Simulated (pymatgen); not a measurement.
# SiO₂: powder lines when the lattice is scaled

SiO₂ (space group Pmma, No. 51); a = 19.817 Å, b = 7.603 Å and c = 9.063 Å (computed by DFT). Kinematic patterns for Cu Kα₁ radiation (1.5406 Å), computed for this cell and for copies with all axes scaled by −1.0 % and +0.5 %.

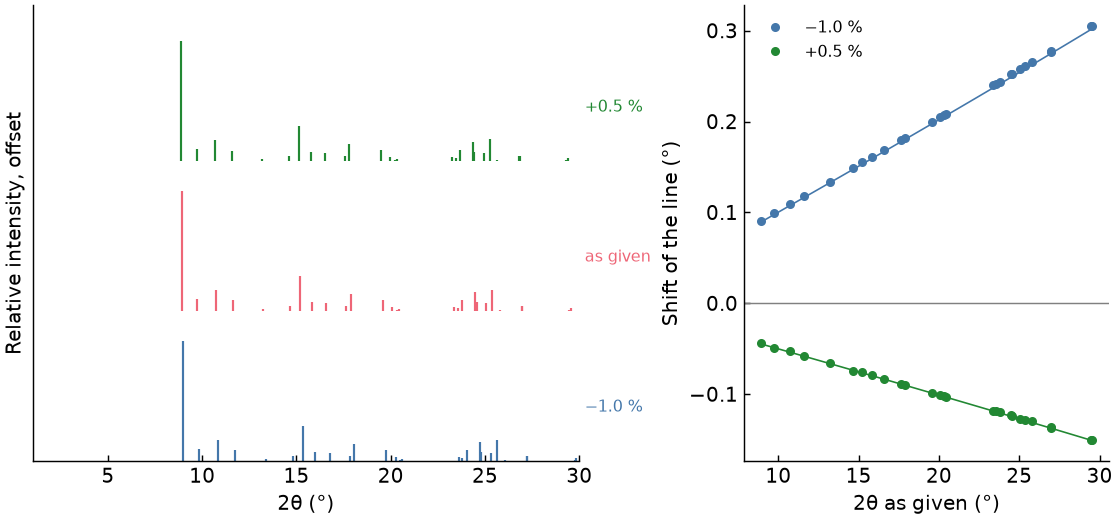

When every axis shrinks by 1.0 %, (200) at 8.92° moves by 0.09° and (003) at 29.54° by 0.30°. Differentiating Bragg's law gives Δ(2θ) = −2 tan θ · Δd/d (the curves on the right), so the same strain shifts lines at high angles most. That's why lattice constants are best taken from them. This is not the usual form of SiO₂, which has the space group P3₁21.

Measured cost of the runs behind these results (pymatgen, X-ray powder pattern, SiO2): 3 runs, 2.4 s each, on 1 thread of Arm Neoverse N1, shared host.
